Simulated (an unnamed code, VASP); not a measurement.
## Rh (Rhodium) in two plane-wave programs

Wanted: the spread between two codes on one cell, functional and k mesh. The cell is taken from a series of runs on this material, whose earlier steps may have relaxed or scaled it; both programs get it as it stands.

Method: plane waves, with VASP 6.6.1 beside it; single point at PBE and single point at PBE, spin-orbit coupling, in the unnamed code.

### Step 1. Starting point

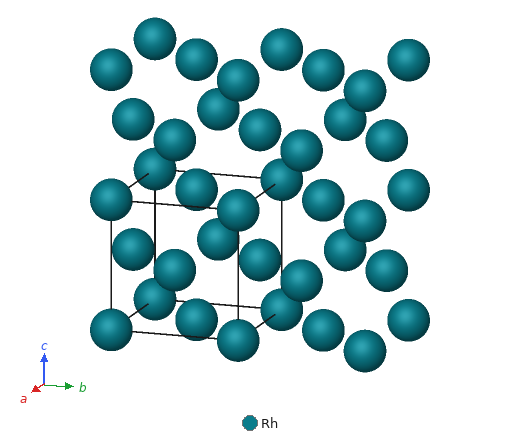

The starting structure, seen slightly off an axis (rhodium blue). 1×2×2 cells are drawn. This picture shows the conventional cell, with its axes. Some periodic images of atoms are drawn too.

As a file:

```xyz
1
Lattice="0.0000 1.9016 1.9016 1.9016 0.0000 1.9016 1.9016 1.9016 0.0000" Properties=species:S:1:pos:R:3 pbc="T T T"
Rh    0.0000    0.0000    0.0000
```

### Step 2. VASP: single point, PBE

With cell and atoms fixed, the geometry can't cause a difference; cores, projectors, grids and the points listed under the comparison can.

Lines of VASP's logs that name or quote its potential files are left out.

File INCAR:

```
SYSTEM = Rh
PREC = Accurate
ENCUT = 400
EDIFF = 1E-06
NELM = 100
ISMEAR = -1
SIGMA = 0.05
LREAL = .FALSE.
ALGO = Normal
GGA = PE
NBANDS = 13
LASPH = .TRUE.
LORBIT = 11
LWAVE = .FALSE.
LCHARG = .FALSE.
KPAR = 2
ISIF = 2
```

File POSCAR:

```
Rh
1.0
    0.0000000000      1.9015500000      1.9015500000
    1.9015500000      0.0000000000      1.9015500000
    1.9015500000      1.9015500000      0.0000000000
Rh
1
Direct
    0.0000000000      0.0000000000      0.0000000000
```

File KPOINTS:

```
Automatic mesh
0
Gamma
12 12 12
0 0 0
```

Potentials, in the order of the species: Rh_pv (PBE family, release 64).

The run is started by

```sh
> mpirun -np 2 vasp_std
```

Numbers of over 12 decimals in the logs are rounded to 6 here.

Log:

```text
[banner, memory and clock lines left out]
running    2 mpi-ranks, on    1 nodes
 distrk:  each k-point on    1 cores,    2 groups
 distr:  one band on    1 cores,    1 groups

 POSCAR found type information on POSCAR Rh
 POSCAR found :  1 types and       1 ions
 LDA part: xc-table for (Slater+PW92), standard interpolation
 POSCAR, INCAR and KPOINTS ok, starting setup
 FFT: planning ... GRIDC
 FFT: planning ... GRID_SOFT
 FFT: planning ... GRID
 WAVECAR not read
 entering main loop
       N       E                     dE             d eps       ncg     rms          rms(c)
DAV:   1     0.100040667297E+03    0.10004E+03   -0.77641E+03  1906   0.102E+03
DAV:   2    -0.652890827541E+01   -0.10657E+03   -0.10140E+03  1992   0.314E+02
DAV:   3    -0.775940196590E+01   -0.12305E+01   -0.12289E+01  2222   0.381E+01
DAV:   4    -0.776540514599E+01   -0.60032E-02   -0.60026E-02  2137   0.270E+00
DAV:   5    -0.776547865661E+01   -0.73511E-04   -0.73506E-04  2310   0.269E-01    0.101E+01
DAV:   6    -0.727553473598E+01    0.48994E+00   -0.82012E-01  2112   0.134E+01    0.365E+00
DAV:   7    -0.726220551893E+01    0.13329E-01   -0.76142E-02  2327   0.226E+00    0.156E+00
DAV:   8    -0.725868189418E+01    0.35236E-02   -0.63443E-03  2072   0.110E+00    0.106E-01
DAV:   9    -0.725850939057E+01    0.17250E-03   -0.31996E-04  2222   0.255E-01    0.139E-02
DAV:  10    -0.725850984159E+01   -0.45102E-06   -0.12831E-05  2207   0.482E-02    0.860E-03
DAV:  11    -0.725850842775E+01    0.14138E-05   -0.69944E-07  1516   0.106E-02    0.283E-04
DAV:  12    -0.725850838321E+01    0.44543E-07   -0.27743E-08  1421   0.225E-03
   1 F= -.72585084E+01 E0= -.72542813E+01  d E =-.845412E-02
```

From OUTCAR (step 2):

```text
ion  position               nearest neighbor table
   1  0.000  0.000  0.000-

  LATTYP: Found a face centered cubic cell.
 ALAT       =     3.8031000000

 Subroutine GETGRP returns: Found 48 space group operations
 (whereof 48 operations were pure point group operations)

The static configuration has the point symmetry O_h .

 Found     72 irreducible k-points:

   k-points           NKPTS =     72   k-points in BZ     NKDIM =     72   number of bands    NBANDS=     13

   dimension x,y,z NGX =    18 NGY =   18 NGZ =   18
   dimension x,y,z NGXF=    36 NGYF=   36 NGZF=   36

   ENCUT  =  400.0 eV  29.40 Ry    5.42 a.u.   4.39  4.39  4.39*2*pi/ulx,y,z

   NELECT =      15.0000    total number of electrons

 k-points in reciprocal lattice and weights: Automatic mesh
   0.00000000  0.00000000  0.00000000       0.001
   0.08333333  0.00000000  0.00000000       0.005
   0.16666667  0.00000000  0.00000000       0.005
   0.25000000  0.00000000  0.00000000       0.005
   0.33333333  0.00000000  0.00000000       0.005
   0.41666667  0.00000000  0.00000000       0.005
   0.50000000  0.00000000  0.00000000       0.002
   0.08333333  0.08333333  0.00000000       0.003
   0.16666667  0.08333333  0.00000000       0.014
[...]
-0.33333333  0.50000000  0.16666667       0.007
  -0.25000000  0.50000000  0.25000000       0.003

 average (electrostatic) potential at core
       1 -70.8057

 E-fermi :  11.9070

 k-point     1 :       0.0000    0.0000    0.0000
  band No.  band energies     occupation
    ...
      5       8.8119      2.00000
      6       8.8119      2.00000
      7       8.8119      2.00000
      8      10.8947      2.00000
      9      10.8947      2.00000
     10      27.8996      0.00000
     11      32.4083      0.00000
     12      33.3573      0.00000
     13      33.3573      0.00000

 k-point     2 :       0.0833    0.0000    0.0000
  band No.  band energies     occupation
    ...
      5       8.6938      2.00000
      6       8.9176      2.00000
      7       8.9176      2.00000
      8      10.8382      2.00000
      9      10.8382      2.00000
     10      28.2931      0.00000
     11      31.9651      0.00000
     12      32.4112      0.00000
     13      33.7623      0.00000

 k-point     3 :       0.1667    0.0000    0.0000
  band No.  band energies     occupation
    ...
      5       8.4845      2.00000
      6       9.1314      2.00000
      7       9.1314      2.00000
      8      10.7905      2.00000
      9      10.7905      2.00000
     10      29.0999      0.00000
     11      29.6249      0.00000
     12      32.4094      0.00000
     13      34.8845      0.00000

  Total        0.3707019      0.3707019      0.3707019      0.0000000      0.0000000     -0.0000000
  in kB       43.1898943     43.1898943     43.1898943      0.0000000      0.0000000     -0.0000000
  external PRESSURE =      43.1898943 kB  Pullay stress =       0.0000000 kB

  energy-cutoff  :      400.00
  volume of cell :       13.75
      direct lattice vectors                 reciprocal lattice vectors
     0.000000000  1.901550000  1.901550000    -0.262943388  0.262943388  0.262943388
     1.901550000  0.000000000  1.901550000     0.262943388 -0.262943388  0.262943388
     1.901550000  1.901550000  0.000000000     0.262943388  0.262943388 -0.262943388

 POSITION                                       TOTAL-FORCE (eV/Angst)
 -----------------------------------------------------------------------------------
      0.00000      0.00000      0.00000         0.000000      0.000000      0.000000
 -----------------------------------------------------------------------------------
    total drift:                                0.000000     -0.000000      0.000000

  FREE ENERGIE OF THE ION-ELECTRON SYSTEM (eV)
  ---------------------------------------------------
  free  energy   TOTEN  =        -7.2585083832 eV

  energy  without entropy=       -7.2500542619  energy(sigma->0) =       -7.25428132

 total charge
# of ion       s       p       d       tot
------------------------------------------
    1        0.415   6.304   7.066  13.785

[... 3 further parts left out ...]
```

The run ends at a pressure of 4.32 GPa.

### Step 3. The unnamed code: single point, PBE

The unnamed code runs on its default PAW (the set named soft_2) files.

The same cell, functional, mesh and smearing now go to the unnamed code, which takes its cutoff from its data sets.

File input.yaml:

```yaml
crystal:
  lattice:
    - [0.0, 1.90155, 1.90155]
    - [1.90155, 0.0, 1.90155]
    - [1.90155, 1.90155, 0.0]
  atoms:
    - { symbol: Rh, position: [0.0, 0.0, 0.0] }
hamiltonian:
  xc: pbe
  pseudopotentials: { kind: paw }
kpoints:
  mp_grid: { grid: [12, 12, 12] }
scf:
  occupations: { method: fermi_dirac, width: 0.05 }
  n_extra_bands: 4
output:
  forces: true
  stress: true
  eigenvalues: true
```

The run is started by

```sh
> dft run input.yaml --threads 2 --pin off --max-ram 4608MiB --backend cpu --events-out ev --progress --plain --runs-dir out
```

Log:

```text
scf.n_extra_bands = 4 over 9 filled bands (N_el = 17.0): the run solves 13 bands
Engine: dft, aarch64-unknown-linux-gnu
Pseudopotentials: kind: paw
Pseudopotential: Rh, paw, valence charge 17, recommended cutoff 420 eV (normal), Rh.paw
Functional definition: PBE
  parameter kappa = 0.804
  parameter beta = 0.066725
  exchange = pbe_x(kappa = kappa, mu = beta*pi^2/3)
  correlation = pbe_c(beta = beta)
Crystal: 1 atoms, lattice volume = 13.752 Å³
Basis set: ecut = 420 eV, 283 PW (Γ), exchange–correlation on 36×36×36 points (8 copies of the dense FFT grid, shifted against one another)
Bands: 13, of which v1, the nominal top of the filled ones, is band 9 counted from 1 (8 counted from 0)
Symmetry: 48 space group operations
Space group: Fm-3m (ITA 225), of the structure as read, at distance tolerance 2.4e-5 Å
k-points: 72 of 1728
Non-local potential: Rh, projectors of the file, l = 0: 3, l = 1: 2, l = 2: 2, l = 3: 1
PAW form: soft (Blöchl's): semilocal exchange-correlation on the pseudo side does not see the compensation charge
PAW one-centre angular grid: Rh, 590 points (default); XC on 64 Gauss nodes
Initial density: superposition of atomic densities (neutral atoms: chi_scale 0, normalization atom), corrected by the library's trained network
Initial wavefunctions: pseudopotential atomic-orbital guess
Functional: x = pbe(κ = 0.804, μ = 0.219515), c = pbe(β = 0.066725)
SCF iter   1: F=—  HF=-6402.890923 eV  |F-HF|=—  |Δ(HF+E_count)|=         —  Δρ=2.76e-3  dr2=1.79e-4  ethr=1.77e-3  ⟨swp⟩=5.2  Hψ=5239  notcnv=0
preconditioner: auto → none  [metal: Δε(μ)=0.112 eV  Ē_g=13.981 eV  σ=0.050 eV  W_gap=0.49  n_scr=0 (ndim 8)  ℏωp=30.0 eV  f_vac=0.000  D(μ)=0.96/eV (n_scr^D=14)]
SCF iter   2: F=—  HF=-6402.891036 eV  |F-HF|=—  |Δ(HF+E_count)|=   1.13e-4  Δρ=1.41e-3  dr2=4.34e-5  ethr=1.05e-6  ⟨swp⟩=2.6  Hψ=2179  notcnv=0
SCF iter   3: F=—  HF=-6402.891083 eV  |F-HF|=—  |Δ(HF+E_count)|=   4.73e-5  Δρ=1.40e-4  dr2=6.19e-7  ethr=2.55e-7  ⟨swp⟩=2.1  Hψ=1293  notcnv=0
SCF iter   4: F=—  HF=-6402.891083 eV  |F-HF|=—  |Δ(HF+E_count)|=   1.43e-8  Δρ=5.43e-5  dr2=1.34e-7  ethr=3.64e-9  ⟨swp⟩=2.6  Hψ=1447  notcnv=0
SCF iter   5: F=—  HF=-6402.891083 eV  |F-HF|=—  |Δ(HF+E_count)|=   7.52e-8  Δρ=4.55e-5  dr2=2.65e-7  ethr=7.87e-10  ⟨swp⟩=2.0  Hψ=1309  notcnv=0
SCF iter   6: F=-6402.891083 eV  HF=-6402.891083 eV  |F-HF|=1.78e-9  |Δ(HF+E_count)|=   7.67e-8  Δρ=5.21e-6  dr2=2.71e-9  ethr=5.88e-10  ⟨swp⟩=2.6  Hψ=3202  notcnv=0
SCF 1 converged in 6 iterations: F = -6402.891083 eV  dr2 = 2.71e-9
  greatest PAW one-centre occupation: 1.000 electrons in one spin orbital (limit 2), on the Rh atom at site 0 (counted from 0), in its partial waves of l = 0
SCF converged after 6 iterations
Free energy (F): -6402.891083 eV
Harris-Foulkes:  -6402.891083 eV  (|F-HF|=1.78e-9)
Internal energy: -6402.882642 eV  (E = F + TS)
E sigma→0 (E₀):  -6402.886862 eV
Entropy (-TS):   -0.008441 eV (-8.441 meV/atom)
Fermi energy:    22.394007 eV
--- Per-component energies (eV) ---
  E_band       = -85.541515
  E_kinetic    = 573.420476
  E_local      = -1563.096266  (includes V_loc(G=0)·N_el)
  E_nonlocal   = 354.401334
  E_hartree    = 549.725683
  E_xc         = -222.053053
  E_vxc        = -278.783304  (∫ρ·V_xc dr)
  E_paw        = -3586.815906  (= ΣΔE_a)
  E_vpaw       = -270.938067  (= ΣTr[D̂ρ^β])
  E_aug_tail   = 0.000848  (compensation charges beyond the density's cutoff)
  E_ewald      = -2508.465759
  E_smearing   = -0.008441  (= −TS)
  E_closure    = -0.000000  (closes the sum)
  Σ components = -6402.891083   (vs F -6402.891083, Δ=0.00e0)
--- Forces (eV/Å), atoms counted from 1 ---
  atom   1  Rh     0.00000000     0.00000000     0.00000000
  max |Σ_I F_I| component: 3.90e-32 eV/Å
--- Stress (GPa, compression-positive) ---
        5.581028       0.000000       0.000000
       -0.000000       5.581028      -0.000000
        0.000000       0.000000       5.581028
  P = ⅓ Tr σ = 5.5810 GPa (55.810 kbar)
--- Band table (eV; the first three rows and the last of 72) ---
  k-point 0: bands = [... 5 lower, 19.2947, 19.2947, 19.2947, 21.3778, 21.3778, 38.1895, 43.5208, 43.5208]
  k-point 1: bands = [... 5 lower, 19.1770, 19.4007, 19.4007, 21.3215, 21.3215, 38.5776, 42.2145, 43.9230]
  k-point 2: bands = [... 5 lower, 18.9682, 19.6150, 19.6150, 21.2750, 21.2750, 39.3981, 39.9398, 45.0399]
  k-point 71: bands = [... 5 lower, 18.5760, 18.5760, 21.1689, 23.3629, 32.0023, 32.0023, 33.6112, 35.0236]
```

Wall time 0.5 s (2 threads of Arm Neoverse V1, shared host); peak memory 0.31 GiB.

The run ends at a pressure of 5.58 GPa.

### Step 4. Side by side

Known differences besides the PAW data sets themselves: the data sets hold 17 valence electrons in the unnamed code (default PAW (the set named soft_2) files) and 15 in VASP; the cutoff is 420 eV in the unnamed code and 400 eV in VASP. Total energies have different zeros and are not compared.

Compared:

```tsv
quantity	unnamed code	VASP	difference
pressure (GPa)	5.58	4.32	+1.26
```

The unnamed code's pressure holds a Pulay correction of 0.12 GPa; VASP's holds none.

### Step 5. Looking for the cause

The difference is large enough to ask for its cause, so further runs change the set-up of one program at a time, as the table lists.

```tsv
run	difference in pressure (GPa)
as above	1.3
VASP with the data sets Rh_sv_GW and a cutoff of 570 eV	1.7
```

### Step 6. VASP: single point, PBE, spin-orbit coupling

With cell and atoms fixed, the geometry can't cause a difference; cores, projectors, grids and the points listed under the comparison can.

File INCAR:

```
SYSTEM = Rh
PREC = Accurate
ENCUT = 570
EDIFF = 1E-06
NELM = 100
ISMEAR = -1
SIGMA = 0.05
LREAL = .FALSE.
ALGO = Normal
GGA = PE
LNONCOLLINEAR = .TRUE.
MAGMOM = 0 0 0
NBANDS = 28
GGA_COMPAT = .FALSE.
LASPH = .TRUE.
LSORBIT = .TRUE.
LMAXMIX = 4
LORBIT = 11
LWAVE = .FALSE.
LCHARG = .FALSE.
KPAR = 2
ISIF = 2
```

POSCAR is that of step 2.

File KPOINTS:

```
Automatic mesh
0
Gamma
15 15 15
0 0 0
```

The projector-augmented-wave data sets are Rh_sv_GW (PBE family, release 64).

The run is started by

```sh
> mpirun -np 2 vasp_ncl
```

Log:

```text
[... set-up lines as in an earlier step ...]
 entering main loop
       N       E                     dE             d eps       ncg     rms          rms(c)
DAV:   1     0.358779950461E+03    0.35878E+03   -0.10210E+04  6848   0.166E+03
DAV:   2     0.152649405397E+02   -0.34352E+03   -0.31653E+03  6720   0.769E+02
DAV:   3    -0.733449190787E+01   -0.22599E+02   -0.21705E+02 10624   0.209E+02
DAV:   4    -0.776245384477E+01   -0.42796E+00   -0.42555E+00 10252   0.337E+01
[...]
DAV:  10    -0.669974957099E+01    0.97669E-04   -0.27840E-04  8092   0.445E-01    0.202E-01
DAV:  11    -0.669975809342E+01   -0.85224E-05   -0.36515E-05 10920   0.153E-01    0.102E-02
DAV:  12    -0.669975830773E+01   -0.21431E-06   -0.68689E-07  5468   0.152E-02
   1 F= -.66997583E+01 E0= -.66943118E+01  d E =-.108930E-01  mag=    -0.0000     0.0000     0.0000
```

Hardware: 2 MPI ranks of AMD EPYC 7R43 (Zen 3), shared host.

OUTCAR, selected parts (step 6):

```text
  Total        0.3711283      0.3711283      0.3711283      0.0000000     -0.0000000      0.0000000
  in kB       43.2395773     43.2395773     43.2395773      0.0000000     -0.0000000      0.0000000
  external PRESSURE =      43.2395773 kB  Pullay stress =       0.0000000 kB

 POSITION                                       TOTAL-FORCE (eV/Angst)
 -----------------------------------------------------------------------------------
      0.00000      0.00000      0.00000        -0.000000      0.000000      0.000000
 -----------------------------------------------------------------------------------
    total drift:                                0.000000      0.000000     -0.000000

  FREE ENERGIE OF THE ION-ELECTRON SYSTEM (eV)
  ---------------------------------------------------
  free  energy   TOTEN  =        -6.6997583077 eV

  energy  without entropy=       -6.6888653264  energy(sigma->0) =       -6.69431182

 magnetization (x)
# of ion       s       p       d       f       tot
--------------------------------------------------
    1       -0.000   0.000   0.000   0.000   0.000

 magnetization (y)
# of ion       s       p       d       f       tot
--------------------------------------------------
    1        0.000   0.000   0.000   0.000   0.000

 magnetization (z)
# of ion       s       p       d       f       tot
--------------------------------------------------
    1        0.000  -0.000   0.000  -0.000  -0.000

[... 3 further parts left out ...]
[key lines of the parts left out:]
E-fermi :  10.8967
```

The run ends at a pressure of 4.32 GPa.

### Step 7. The unnamed code: single point, PBE, spin-orbit coupling

The same cell, functional, mesh and smearing now go to the unnamed code, which takes its cutoff from its data sets.

The cell is taken from a series of runs on this material, whose earlier steps may have relaxed or scaled it; both programs get it as it stands.

File input.yaml:

```yaml
crystal:
  lattice:
    - [0.0, 1.90155, 1.90155]
    - [1.90155, 0.0, 1.90155]
    - [1.90155, 1.90155, 0.0]
  atoms:
    - { symbol: Rh, position: [0.0, 0.0, 0.0] }
hamiltonian:
  xc: pbe
  pseudopotentials: { kind: paw_fr }
magnetization:
  noncollinear: true
  spin_orbit: true
kpoints:
  mp_grid: { grid: [15, 15, 15] }
  band_path:
    path:
      - [0.0, 0.0, 0.0]
      - [0.16667, 0.0, 0.16667]
      - [0.33333, 0.0, 0.33333]
      - [0.5, 0.0, 0.5]
      - [0.5, 0.08333, 0.58333]
      - [0.5, 0.18333, 0.68333]
      - [0.5, 0.25, 0.75]
      - [0.45, 0.3, 0.75]
      - [0.40833, 0.34167, 0.75]
      - [0.35, 0.35, 0.7]
      - [0.225, 0.225, 0.45]
      - [0.075, 0.075, 0.15]
      - [0.03333, 0.03333, 0.03333]
      - [0.23333, 0.23333, 0.23333]
      - [0.4, 0.4, 0.4]
      - [0.51667, 0.46667, 0.51667]
      - [0.55833, 0.38333, 0.55833]
      - [0.60833, 0.28333, 0.60833]
      - [0.60833, 0.25, 0.64167]
      - [0.55833, 0.25, 0.69167]
      - [0.51667, 0.25, 0.73333]
      - [0.5, 0.3, 0.7]
      - [0.5, 0.38333, 0.61667]
      - [0.5, 0.48333, 0.51667]
      - [0.475, 0.475, 0.55]
      - [0.425, 0.425, 0.65]
      - [0.38333, 0.38333, 0.73333]
      - [0.59167, 0.18333, 0.59167]
      - [0.55, 0.1, 0.55]
      - [0.5, 0.0, 0.5]
    npoints: 1
scf:
  occupations: { method: fermi_dirac, width: 0.05 }
  n_extra_bands: 12
output:
  forces: true
  stress: true
  eigenvalues: true
```

The run is started by

```sh
> dft run input.yaml --threads 2 --pin off --max-ram 4608MiB --backend cpu --events-out ev --progress --plain --runs-dir out
```

Log:

```text
[...]
non-collinear run that drives no moment, with spin-orbit: no starting moment large enough to seed its density (crystal.atoms[].spin), no starting occupations that ask for one, no magnetisation constraint and no magnetic field, so the semilocal B_xc is pinned to zero
Crystal: 1 atoms, lattice volume = 13.752 Å³
[...]
k-point 1: bands = [... 13 lower, 19.2709, 19.5036, 19.5036, 21.3666, 21.3666, 21.3859, 21.3859, 38.4439, ... 8 higher]
  k-point 2: bands = [... 13 lower, 19.4128, 19.6676, 19.6676, 21.2710, 21.2710, 21.3502, 21.3502, 39.0829, ... 8 higher]
  k-point 119: bands = [... 13 lower, 18.8625, 21.2196, 21.2196, 23.3070, 23.3070, 31.5279, 31.5279, 31.8646, ... 8 higher]
[key lines of the parts left out:]
SCF converged after 6 iterations
Magnetization: |M| = 0.0000 μB,  M = (+0.0000, +0.0000, +0.0000) μB
Free energy (F): -6404.701788 eV
Fermi energy:    22.413926 eV
P = ⅓ Tr σ = 5.9484 GPa (59.484 kbar)
```

It took 6.1 s on 2 threads of Arm Neoverse V1, shared host; peak memory 0.43 GiB.

### Step 8. Side by side

What differs besides the data sets and the points named for the pairs above, as far as they apply: spin-orbit coupling enters by fully relativistic files in the unnamed code and inside the spheres in VASP; the cutoff is 420 eV in the unnamed code and 570 eV in VASP. Total energies have different zeros and are not compared.

Both answers:

```tsv
quantity	unnamed code	VASP	difference
pressure (GPa)	5.95	4.32	+1.62
```

The unnamed code's pressure holds a Pulay correction of 0.12 GPa; VASP's holds none.

### Step 9. What came out

| Quantity | Value |
| --- | --- |
| difference in pressure (single point, PBE) | 1.3 GPa |
| difference in pressure (single point, PBE, spin-orbit coupling) | 1.6 GPa |

The difference in pressure is 1.6 GPa (single point, PBE, spin-orbit coupling), beyond the 1 GPa picked in this series as the mark of a large difference. For single point, PBE: no further run halves the difference in pressure. No further run was made for the single point, PBE, spin-orbit coupling pair, so its cause stays open. How closely two codes agree says nothing of how well the functional describes the real material.

[Lines on the potential files, build, host, timing and source positions are cut from VASP's logs without a mark.]

[Logs are printed without paths, hosts, clocks, repeated set-up lines and the standing remarks that a program may print on its own settings, such as how far it seeks lower states.]

[Hosts, paths, dates, database ids (printed as entryN), source tags and the programs' standing remarks are cut or masked in the printed files.]
